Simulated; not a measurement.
# Br on the S site in ZnS: how the atoms around it move

Br on the S site in ZnS, a crystal with space group F4̄3m: charge state −1, in a supercell of 54 atoms whose total spin moment was set to 2 μB. The atoms were relaxed with r²SCAN.

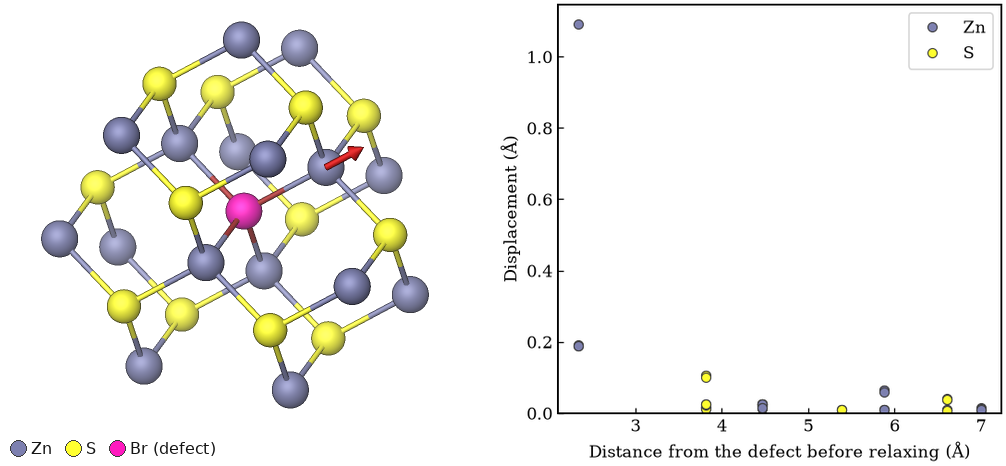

Left: the surroundings of the defect before relaxing, with arrows that show the displacements. Right: how far each other atom moves.

The nearest neighbours of the Br atom are four Zn. Their distance from it grows from 2.33 to 2.75 Å on average. They don't all do so alike: afterwards they lie between 2.56 and 3.32 Å away. Br itself leaves the site's centre by 0.11 Å. The largest displacement of another atom is 1.09 Å; beyond 5.7 Å, half the shortest distance between a defect and its periodic image, no atom moves by more than 0.07 Å.

The run (relaxation of atoms, r2SCAN, spin-polarised, Zn27S26Br, 54 atoms, charge -1, k-mesh 1×1×1, cutoff 500 eV) took 16 min on 4 threads of Arm Neoverse V1, shared host.
